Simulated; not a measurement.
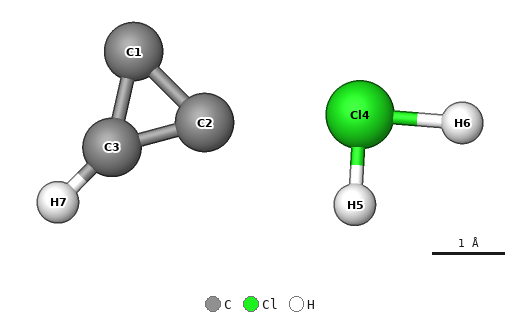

Fig. 1: The structure as given in the input (ball-and-stick view, seen at a tilt; atoms are numbered from 1 in the order of the input). Bond lengths as drawn: Cl–H 1.28 to 1.44 Å, C–C 1.34 to 1.43 Å and C–H 1.08 Å.

## Single-point calculation, with input and output: C₃H₃Cl

The run: single-point calculation of C₃H₃Cl. Method and program: RKS B3LYP-D4/def2-TZVPP.

The geometry comes from this level: PBE0-D4/def2-TZVP.

## The input
```yaml
crystal:
  periodic: [false, false, false]
  atoms:
    - {symbol: C, position_ang: [-1.554217, -0.998950, -0.532567]}
    - {symbol: C, position_ang: [-0.329764, -0.341800, -0.216743]}
    - {symbol: C, position_ang: [-0.320873, -1.408894, -1.029686]}
    - {symbol: Cl, position_ang: [0.120049, 1.391273, 1.034277]}
    - {symbol: H, position_ang: [1.332392, 1.173176, 0.685907]}
    - {symbol: H, position_ang: [0.597654, 2.504694, 1.809673]}
    - {symbol: H, position_ang: [0.235481, -2.105096, -1.643031]}
basis:
  gaussian: {orbitals: def2-TZVPP}
hamiltonian: {xc: {name: B3LYP}, dispersion: d4}
```

Run on 2 threads of Arm Neoverse V2, 23 GiB of memory available, shared host.

Run as:
```bash
dft run in.yaml --threads 2 --pin off --events-out ev --progress --plain --max-ram 4352MiB
```

## Output
```
Functional definition: B3LYP
  name "B3LYP"
  cite "Stephens, Devlin, Chabalowski & Frisch, J. Phys. Chem. 98, 11623 (1994) doi:10.1021/j100096a001"
  cite "Becke, Phys. Rev. A 38, 3098 (1988) doi:10.1103/PhysRevA.38.3098"
  cite "Lee, Yang & Parr, Phys. Rev. B 37, 785 (1988) doi:10.1103/PhysRevB.37.785"
  cite "Vosko, Wilk & Nusair, Can. J. Phys. 58, 1200 (1980) doi:10.1139/p80-159"
  parameter a0 = 0.2
  parameter ax = 0.72
  parameter ac = 0.81
  exchange = (1 - a0 - ax)*slater_x + ax*b88_x + a0*exact_x
  correlation = (1 - ac)*vwn_rpa_c + ac*lyp_c
1030 factors; their error is unknown
mean field evaluation 1: about -15666.4337 eV, gradient 5.6e1 eV
mean field evaluation 2: about -15579.5347 eV, gradient 1.4e2 eV
mean field evaluation 4: about -15675.2548 eV, gradient 1.2e1 eV
mean field evaluation 8: about -15675.6025 eV, gradient 1.6e-1 eV
mean field evaluation 16: about -15675.6244 eV, gradient 3.4e-4 eV
mean field -15675.62442759 eV, -576.0685723942 hartree, gradient 3.6e-5 eV, S^2 0.000000; 0 other end points of the search recorded, 0 dependent functions left out
reference -15675.62467813 eV, -576.0685816011 hartree; 19, 19 occupied and 158, 158 virtual orbitals, 1030 factors
Total energy: -15675.82126353 eV, -576.0758059814 hartree
```

## Results in brief

| quantity | value |
| --- | --- |
| outcome | converged |
| total energy | −15675.8213 eV |
| mean-field energy | −15675.6247 eV |
| dispersion energy | −0.1966 eV |
| SCF solution under orbital rotations | stable |
| wall time | 2.1 s (CPU time 4 s) |
| peak memory | 0.34 GiB |
